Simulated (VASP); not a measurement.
# Electron bands of ZrS₂, by element

ZrS₂ in the trigonal space group P3̄m1, with a = 3.661 Å and c = 5.827 Å. Computed with LDA and spin–orbit coupling in VASP (a plane-wave cutoff of 350 eV and 6 × 6 × 4 k-points). The size of the dots shows how much of each state lies on each element, as shares of the weight projected on atoms.

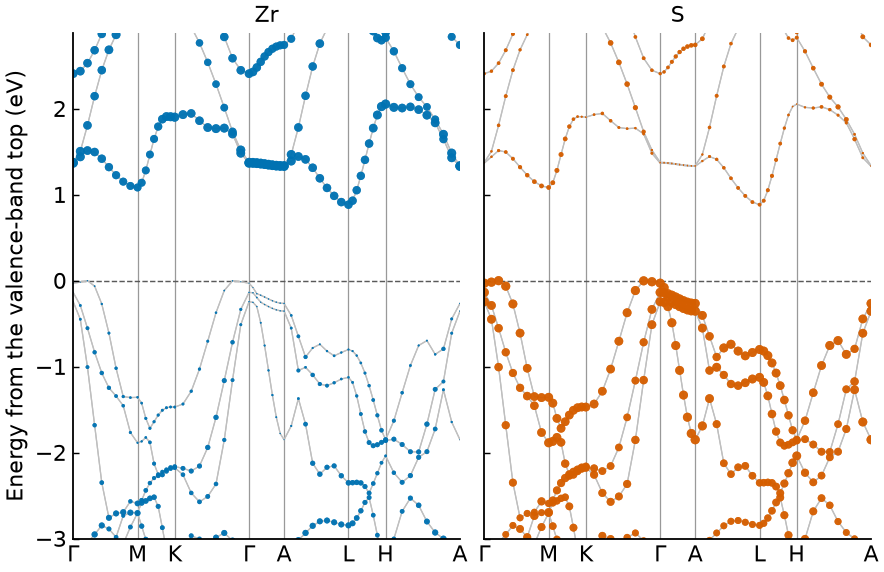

At the valence-band top, between Γ and M (about 22 % of the way from Γ), 98 % of the weight lies on S and 2 % on Zr. At the conduction-band bottom, at L, 84 % of the weight lies on Zr and 16 % on S. Along this path the valence-band top lies between Γ and M (about 22 % of the way from Γ) and the conduction-band bottom at L. That makes an indirect gap of 0.88 eV. Vertical transitions start at 1.40 eV, at Γ. Another maximum, between Γ and K (about 22 % of the way from Γ), lies only 2 meV lower. Gaps from LDA tend to fall short of measured ones, often by a third or more.

Run time: 22 s on 4 MPI ranks of Intel Xeon 6975P-C (Granite Rapids), shared host (VASP, SCF and bands, LDA, spin-orbit, ZrS2, 3 atoms, k-mesh 6×6×4, cutoff 350 eV).
